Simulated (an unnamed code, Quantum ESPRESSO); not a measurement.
# Quantum ESPRESSO and the unnamed code on the carriers of CaS (Oldhamite)

How far can the band-edge numbers of CaS (Oldhamite) be trusted? Compute them twice, with different programs.

Program: Quantum ESPRESSO 7.5 and the unnamed code. Level of theory: DFT PBE, scalar-relativistic, plane waves, GBRV ultrasoft pseudopotentials, in the first sound run; inputs show where later runs differ. Results are calculated unless marked as measured.

The database entry behind the starting cell differs from later determinations by our own check (0.1 to 0.3 % short, probably kX units), so it need not match the best structure at ambient conditions.

## Step 1: The structure

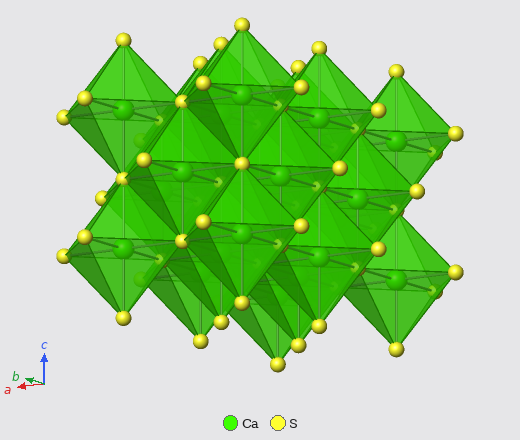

The cell as given, from a free direction (calcium green, sulfur yellow). 1×2×1 cells are drawn. This picture shows the conventional cell, with its axes. Some periodic images of atoms are drawn too.

Structure file:

```cif
data_structure
_symmetry_space_group_name_H-M 'P 1'
_symmetry_Int_Tables_number 1
_cell_length_a 4.0206
_cell_length_b 4.0206
_cell_length_c 4.0206
_cell_angle_alpha 60.000
_cell_angle_beta 60.000
_cell_angle_gamma 60.000
_cell_volume 45.96
loop_
_atom_site_label
_atom_site_type_symbol
_atom_site_fract_x
_atom_site_fract_y
_atom_site_fract_z
_atom_site_occupancy
Ca1 Ca 0.00000 0.00000 0.00000 1
S2 S 0.50000 0.50000 0.50000 1
```

## Step 2: Ground state, Quantum ESPRESSO

The self-consistent density of the unstrained cell, on which its band runs build.

File scf.in:

```
&CONTROL
  calculation = 'scf'
  prefix      = 'x'
  outdir      = './tmp'
  pseudo_dir  = './pseudo'
  tprnfor     = .true.
  tstress     = .true.
/
&SYSTEM
  ibrav       = 0
  nat         = 2
  ntyp        = 2
  ecutwfc     = 40.0
  ecutrho     = 240.0
  occupations = 'fixed'
  nbnd        = 10
/
&ELECTRONS
  conv_thr         = 1.0d-12
  mixing_beta      = 0.7
  electron_maxstep = 100
/
ATOMIC_SPECIES
 Ca     40.0780  Ca.upf
 S      32.0600  S.upf
CELL_PARAMETERS angstrom
     0.000000000    2.843000000    2.843000000
     2.843000000    0.000000000    2.843000000
     2.843000000    2.843000000    0.000000000
ATOMIC_POSITIONS crystal
 Ca     0.000000000   0.000000000   0.000000000
 S      0.500000000   0.500000000   0.500000000
K_POINTS automatic
 8 8 8 0 0 0
```

The run is started by

```bash
$ OMP_NUM_THREADS=1 mpirun -n 4 pw.x -nk 4 -in scf.in > scf.out
```

The program printed:

```text
Program PWSCF v.7.5

     This program is part of the open-source Quantum ESPRESSO suite
     for quantum simulation of materials; please cite
         "P. Giannozzi et al., J. Phys.:Condens. Matter 21 395502 (2009);
         "P. Giannozzi et al., J. Phys.:Condens. Matter 29 465901 (2017);
         "P. Giannozzi et al., J. Chem. Phys. 152 154105 (2020);
     in publications or presentations arising from this work. More details at

     Message from routine setup:
     using ibrav=0 with symmetry is DISCOURAGED, use correct ibrav instead

     G-vector sticks info
     --------------------
     sticks:   dense  smooth     PW     G-vecs:    dense   smooth      PW
     Sum         955     649    199                19579    10657    1837

     Using Slab Decomposition

     bravais-lattice index     =            0
     lattice parameter (alat)  =       7.5979  a.u.
     unit-cell volume          =     310.1396 (a.u.)^3
     number of atoms/cell      =            2
     number of atomic types    =            2
     number of electrons       =        16.00
     number of Kohn-Sham states=           10
     kinetic-energy cutoff     =      40.0000  Ry
     charge density cutoff     =     240.0000  Ry
     scf convergence threshold =      1.0E-12
     mixing beta               =       0.7000
     number of iterations used =            8  plain     mixing
     Exchange-correlation=  SLA  PW   PBX  PBC
                           (   1   4   3   4   0   0   0)

     celldm(1)=   7.597850  celldm(2)=   0.000000  celldm(3)=   0.000000
     celldm(4)=   0.000000  celldm(5)=   0.000000  celldm(6)=   0.000000

     crystal axes: (cart. coord. in units of alat)
               a(1) = (   0.000000   0.707107   0.707107 )
               a(2) = (   0.707107   0.000000   0.707107 )
               a(3) = (   0.707107   0.707107   0.000000 )

     reciprocal axes: (cart. coord. in units 2 pi/alat)
               b(1) = ( -0.707107  0.707107  0.707107 )
               b(2) = (  0.707107 -0.707107  0.707107 )
               b(3) = (  0.707107  0.707107 -0.707107 )

     PseudoPot. # 1 for Ca read from file:
     ./pseudo/Ca.upf
     Pseudo is Ultrasoft + core correction, Zval = 10.0
     Using radial grid of  845 points,  6 beta functions with:
                l(1) =   0
                l(2) =   0
                l(3) =   1
                l(4) =   1
                l(5) =   2
                l(6) =   2
     Q(r) pseudized with  8 coefficients,  rinner =    1.500   1.500   1.500
                                                       1.500   1.500

     PseudoPot. # 2 for S  read from file:
     ./pseudo/S.upf
     Pseudo is Ultrasoft + core correction, Zval =  6.0
     Using radial grid of  907 points,  6 beta functions with:
                l(1) =   0
                l(2) =   0
                l(3) =   1
                l(4) =   1
                l(5) =   2
                l(6) =   2
     Q(r) pseudized with  8 coefficients,  rinner =    1.300   1.300   1.300
                                                       1.300   1.300

     atomic species   valence    mass     pseudopotential
     Ca               10.00    40.07800     Ca( 1.00)
     S                 6.00    32.06000     S ( 1.00)

     48 Sym. Ops., with inversion, found

   Cartesian axes

     site n.     atom                  positions (alat units)
         1        Ca     tau(   1) = (   0.0000000   0.0000000   0.0000000  )
         2        S      tau(   2) = (   0.7071068   0.7071068   0.7071068  )

     number of k points=    29
                       cart. coord. in units 2pi/alat
        k(    1) = (   0.0000000   0.0000000   0.0000000), wk =   0.0039062
        k(    2) = (   0.0883883   0.0883883  -0.0883883), wk =   0.0312500
        k(    3) = (   0.1767767   0.1767767  -0.1767767), wk =   0.0312500
        k(    4) = (   0.2651650   0.2651650  -0.2651650), wk =   0.0312500
        k(    5) = (  -0.3535534  -0.3535534   0.3535534), wk =   0.0156250
        k(    6) = (   0.1767767   0.0000000   0.0000000), wk =   0.0234375
        k(    7) = (   0.2651650   0.0883883  -0.0883883), wk =   0.0937500
        k(    8) = (   0.3535534   0.1767767  -0.1767767), wk =   0.0937500
        k(    9) = (  -0.2651650  -0.4419417   0.4419417), wk =   0.0937500
        k(   10) = (  -0.1767767  -0.3535534   0.3535534), wk =   0.0937500
        k(   11) = (  -0.0883883  -0.2651650   0.2651650), wk =   0.0937500
        k(   12) = (   0.0000000  -0.1767767   0.1767767), wk =   0.0468750
        k(   13) = (   0.3535534   0.0000000   0.0000000), wk =   0.0234375
        k(   14) = (   0.4419417   0.0883883  -0.0883883), wk =   0.0937500
        k(   15) = (  -0.1767767  -0.5303301   0.5303301), wk =   0.0937500
        k(   16) = (  -0.0883883  -0.4419417   0.4419417), wk =   0.0937500
[...]
k(   22) = (   0.3535534   0.1767767   0.0000000), wk =   0.0937500
        k(   23) = (  -0.2651650  -0.4419417   0.6187184), wk =   0.1875000
        k(   24) = (  -0.1767767  -0.3535534   0.5303301), wk =   0.0937500
        k(   25) = (  -0.1767767  -0.5303301   0.7071068), wk =   0.0937500
        k(   26) = (  -0.0883883  -0.4419417   0.6187184), wk =   0.1875000
        k(   27) = (   0.0000000  -0.3535534   0.5303301), wk =   0.0937500
        k(   28) = (  -0.7071068   0.1767767  -0.0000000), wk =   0.0468750
        k(   29) = (  -0.7071068   0.3535534   0.0000000), wk =   0.0234375

     Dense  grid:    19579 G-vectors     FFT dimensions: (  40,  40,  40)

     Smooth grid:    10657 G-vectors     FFT dimensions: (  32,  32,  32)

     Check: negative core charge=   -0.000001

     Initial potential from superposition of free atoms

     starting charge      15.9945, renormalised to      16.0000
     Starting wfcs are   14 randomized atomic wfcs

     per-process dynamical memory:    33.6 Mb

     Self-consistent Calculation

     iteration #  1     ecut=    40.00 Ry     beta= 0.70
     Davidson diagonalization with overlap
     ethr =  1.00E-02,  avg # of iterations =  2.3

     Threshold (ethr) on eigenvalues was too large:
     Diagonalizing with lowered threshold

     Davidson diagonalization with overlap
     ethr =  5.00E-04,  avg # of iterations =  1.5

     total energy              =     -99.31728198 Ry
     estimated scf accuracy    <       0.07545024 Ry

     iteration #  2     ecut=    40.00 Ry     beta= 0.70
     Davidson diagonalization with overlap
     ethr =  4.72E-04,  avg # of iterations =  2.9

     total energy              =     -99.33639377 Ry
     estimated scf accuracy    <       0.02562968 Ry

     iteration #  3     ecut=    40.00 Ry     beta= 0.70
[...]
iteration #  6     ecut=    40.00 Ry     beta= 0.70
     Davidson diagonalization with overlap
     ethr =  4.79E-09,  avg # of iterations =  5.7

     total energy              =     -99.34188590 Ry
     estimated scf accuracy    <       0.00000052 Ry

     iteration #  7     ecut=    40.00 Ry     beta= 0.70
     Davidson diagonalization with overlap
     ethr =  3.25E-09,  avg # of iterations =  3.8

     total energy              =     -99.34188591 Ry
     estimated scf accuracy    <       0.00000114 Ry

     iteration #  8     ecut=    40.00 Ry     beta= 0.70
     Davidson diagonalization with overlap
     ethr =  3.25E-09,  avg # of iterations =  2.8

     total energy              =     -99.34188615 Ry
     estimated scf accuracy    <          5.0E-10 Ry

     iteration #  9     ecut=    40.00 Ry     beta= 0.70
     Davidson diagonalization with overlap
     ethr =  3.11E-12,  avg # of iterations =  5.9

     total energy              =     -99.34188616 Ry
     estimated scf accuracy    <          6.2E-09 Ry

     iteration # 10     ecut=    40.00 Ry     beta= 0.70
     Davidson diagonalization with overlap
     ethr =  3.11E-12,  avg # of iterations =  3.7

     total energy              =     -99.34188616 Ry
     estimated scf accuracy    <          6.3E-10 Ry

     iteration # 11     ecut=    40.00 Ry     beta= 0.70
     Davidson diagonalization with overlap
     ethr =  3.11E-12,  avg # of iterations =  2.0

     total energy              =     -99.34188616 Ry
     estimated scf accuracy    <          1.1E-10 Ry

     iteration # 12     ecut=    40.00 Ry     beta= 0.70
     Davidson diagonalization with overlap
     ethr =  7.07E-13,  avg # of iterations =  2.6

     total energy              =     -99.34188616 Ry
     estimated scf accuracy    <          1.2E-11 Ry

     iteration # 13     ecut=    40.00 Ry     beta= 0.70
     Davidson diagonalization with overlap
     ethr =  1.00E-13,  avg # of iterations =  2.4

     total energy              =     -99.34188616 Ry
     estimated scf accuracy    <          3.4E-12 Ry

     iteration # 14     ecut=    40.00 Ry     beta= 0.70
     Davidson diagonalization with overlap
     ethr =  1.00E-13,  avg # of iterations =  1.0

     total energy              =     -99.34188616 Ry
     estimated scf accuracy    <          1.6E-12 Ry

     iteration # 15     ecut=    40.00 Ry     beta= 0.70
     Davidson diagonalization with overlap
     ethr =  1.00E-13,  avg # of iterations =  1.0

     End of self-consistent calculation

          k = 0.0000 0.0000 0.0000 (  1363 PWs)   bands (ev):

   -33.1253 -14.1007 -14.1007 -14.1007  -5.2568   6.0777   6.0777   6.0777
    10.2439  10.2610

          k = 0.0884 0.0884-0.0884 (  1327 PWs)   bands (ev):

   -33.1236 -14.1262 -14.1026 -14.1026  -5.1485   5.4169   5.8520   5.8520
    10.2422  10.4729

          k = 0.1768 0.1768-0.1768 (  1332 PWs)   bands (ev):

   -33.1195 -14.1868 -14.1073 -14.1073  -4.8735   4.2502   5.4076   5.4076
    10.3688  11.0538

          k = 0.2652 0.2652-0.2652 (  1329 PWs)   bands (ev):

   -33.1154 -14.2458 -14.1120 -14.1120  -4.5743   3.3256   5.0495   5.0495
    10.8021  11.8273

          k =-0.3536-0.3536 0.3536 (  1350 PWs)   bands (ev):

   -33.1137 -14.2699 -14.1139 -14.1139  -4.4412   2.9760   4.9179   4.9179
    11.3021  12.1568

          k = 0.1768 0.0000 0.0000 (  1323 PWs)   bands (ev):

   -33.1230 -14.1247 -14.1078 -14.1078  -5.1199   5.1810   5.8770   5.8770
     9.8824  10.6929

          k = 0.2652 0.0884-0.0884 (  1334 PWs)   bands (ev):

   -33.1197 -14.1682 -14.1149 -14.1117  -4.9201   4.4062   5.4745   5.5776
     9.8411  11.0970

          k = 0.3536 0.1768-0.1768 (  1327 PWs)   bands (ev):

   -33.1156 -14.2235 -14.1196 -14.1185  -4.6504   3.6278   5.0033   5.2046
    10.2261  11.8122

          k =-0.2652-0.4419 0.4419 (  1329 PWs)   bands (ev):

   -33.1131 -14.2563 -14.1264 -14.1192  -4.4698   3.1751   4.7819   4.9650
    10.9375  12.1329

          k =-0.1768-0.3536 0.3536 (  1323 PWs)   bands (ev):

   -33.1137 -14.2492 -14.1303 -14.1140  -4.5036   3.2607   4.8539   4.9485
    11.0577  11.8744

          k =-0.0884-0.2652 0.2652 (  1337 PWs)   bands (ev):

   -33.1170 -14.2069 -14.1269 -14.1069  -4.7274   3.8571   5.1608   5.1844
    10.5964  11.1423

          k = 0.0000-0.1768 0.1768 (  1321 PWs)   bands (ev):

   -33.1211 -14.1557 -14.1156 -14.1022  -4.9920   4.7153   5.5260   5.6344
    10.3867  10.6130

          k = 0.3536 0.0000 0.0000 (  1331 PWs)   bands (ev):

   -33.1176 -14.1742 -14.1252 -14.1252  -4.8440   4.1100   5.5437   5.5437
     9.1846  11.2914

          k = 0.4419 0.0884-0.0884 (  1317 PWs)   bands (ev):

   -33.1143 -14.2052 -14.1356 -14.1323  -4.6873   3.7951   5.1427   5.3277
     9.2452  11.9499

          k =-0.1768-0.5303 0.5303 (  1318 PWs)   bands (ev):

   -33.1119 -14.2272 -14.1526 -14.1319  -4.5371   3.6293   4.6084   5.0842
[...]
k =-0.0884-0.4419 0.4419 (  1324 PWs)   bands (ev):

   -33.1116 -14.2278 -14.1663 -14.1244  -4.4838   3.5644   4.4389   4.9490
[...]
k = 0.0000-0.3536 0.3536 (  1320 PWs)   bands (ev):

[...]
k = 0.5303-0.0000 0.0000 (  1323 PWs)   bands (ev):

[...]
k =-0.0884-0.6187 0.6187 (  1321 PWs)   bands (ev):

[...]
k = 0.0000-0.5303 0.5303 (  1306 PWs)   bands (ev):

[...]
k =-0.7071 0.0000 0.0000 (  1298 PWs)   bands (ev):

[...]
k = 0.3536 0.1768 0.0000 (  1330 PWs)   bands (ev):

   -33.1165 -14.1963 -14.1343 -14.1150  -4.7418   3.9263   5.2253   5.2304
     9.8844  11.3916

          k =-0.2652-0.4419 0.6187 (  1324 PWs)   bands (ev):

   -33.1132 -14.2258 -14.1476 -14.1224  -4.5559   3.5726   4.7673   4.9973
    10.3943  11.9483

          k =-0.1768-0.3536 0.5303 (  1324 PWs)   bands (ev):

   -33.1118 -14.2386 -14.1508 -14.1271  -4.4764   3.4408   4.5775   4.9080
    11.0660  11.3896

          k =-0.1768-0.5303 0.7071 (  1330 PWs)   bands (ev):

   -33.1119 -14.2144 -14.1531 -14.1397  -4.5961   3.7629   4.9626   5.0079
     9.4105  11.8003

          k =-0.0884-0.4419 0.6187 (  1318 PWs)   bands (ev):

   -33.1105 -14.2104 -14.1740 -14.1436  -4.5192   3.9036   4.4205   4.8672
    10.1428  11.7842

          k = 0.0000-0.3536 0.5303 (  1330 PWs)   bands (ev):

   -33.1111 -14.2111 -14.1782 -14.1341  -4.5017   3.7888   4.3990   4.8496
    11.0318  11.1612

          k =-0.7071 0.1768-0.0000 (  1312 PWs)   bands (ev):

   -33.1100 -14.2138 -14.1609 -14.1550  -4.5713   3.9157   4.8711   4.8763
     9.2387  11.9118

          k =-0.7071 0.3536 0.0000 (  1316 PWs)   bands (ev):

   -33.1100 -14.1873 -14.1873 -14.1601  -4.5122   4.2908   4.2908   4.5243
    10.9090  10.9090

     highest occupied, lowest unoccupied level (ev):     6.0777    8.4324

!    total energy              =     -99.34188616 Ry
     estimated scf accuracy    <          6.2E-14 Ry

     The total energy is the sum of the following terms:
     one-electron contribution =     -27.57872246 Ry
     hartree contribution      =      18.91402178 Ry
     xc contribution           =     -20.47612454 Ry
     ewald contribution        =     -70.20106094 Ry

     convergence has been achieved in  15 iterations

     Forces acting on atoms (cartesian axes, Ry/au):

     atom    1 type  1   force =     0.00000000    0.00000000   -0.00000000
     atom    2 type  2   force =    -0.00000000   -0.00000000    0.00000000

     Total force =     0.000000     Total SCF correction =     0.000000

     Computing stress (Cartesian axis) and pressure

          total   stress  (Ry/bohr**3)                   (kbar)     P=        7.43
   0.00005053  -0.00000000  -0.00000000            7.43       -0.00       -0.00
  -0.00000000   0.00005053  -0.00000000           -0.00        7.43       -0.00
  -0.00000000  -0.00000000   0.00005053           -0.00       -0.00        7.43

     Writing all to output data dir ./tmp/x.save/ :
     XML data file, charge density, pseudopotentials, collected wavefunctions

   JOB DONE.
```

Run time: 4.7 s. Hardware: 4 MPI ranks of Intel Xeon Platinum 8488C (Sapphire Rapids), shared host; peak memory 0.08 GiB; 18 s of CPU time.

Numbers from this step:

```yaml
free_energy: -1351.6152 eV
energy_per_atom: -675.8076 eV
volume_per_atom: 22.98 Å³
pressure: 0.743 GPa
gap_on_the_ground_state_mesh: 2.355 eV
```

At this level the gap is 2.35 eV on the k-mesh of the self-consistent run, which can miss the band edges.

[end of part 1 of 4]

[Launcher and loader lines and one remark on files are left out of these logs.]

[Logs are printed without paths, hosts, clocks, repeated set-up lines and the standing remarks that a program may print on its own settings, such as how far it seeks lower states.]

[Hosts, paths, dates, database ids (printed as entryN), source tags and the programs' standing remarks are cut or masked in the printed files.]
